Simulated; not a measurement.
# How the atoms sit in Ga₂O₃

Ga₂O₃ in the monoclinic space group C2/m, with a = 12.134 Å, b = 3.016 Å, c = 5.751 Å and β = 103.7°. This is the relaxed structure, by LDA.

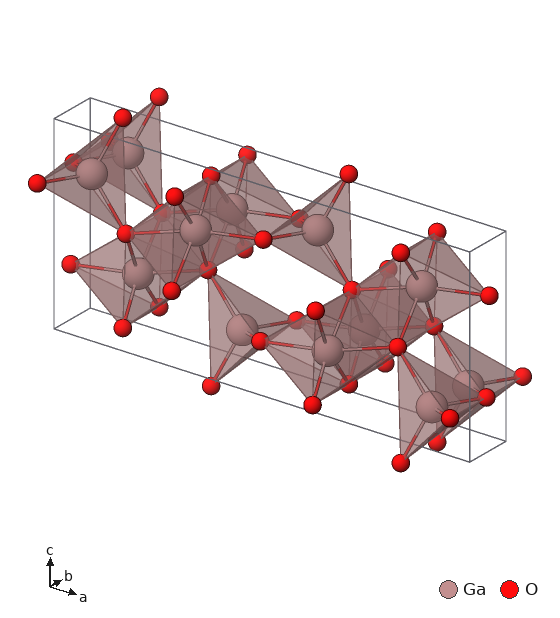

The Ga atoms sit inside the shaded polyhedra. The frame is the conventional cell. Atoms beyond the cell are drawn where they complete the neighbours of those inside.

Of the 8 Ga atoms in the cell, 4 have four O neighbours, 1.82–1.85 Å away, at the corners of a tetrahedron. The other 4 have six O neighbours, 1.92–2.05 Å away, at the corners of a distorted octahedron. The bonds link all atoms into one three-dimensional net.

The conventional cell holds 4 formula units in 204.4 Å³, which makes a density of 6.09 g/cm³.

Measured cost: 3.8 s on 1 × NVIDIA GB200 (shared by up to 2 runs) with 16 threads of Arm Neoverse V2, shared host (cell relaxation, LDA, Ga2O3, 10 atoms, k-mesh 8×8×6, cutoff 420 eV).
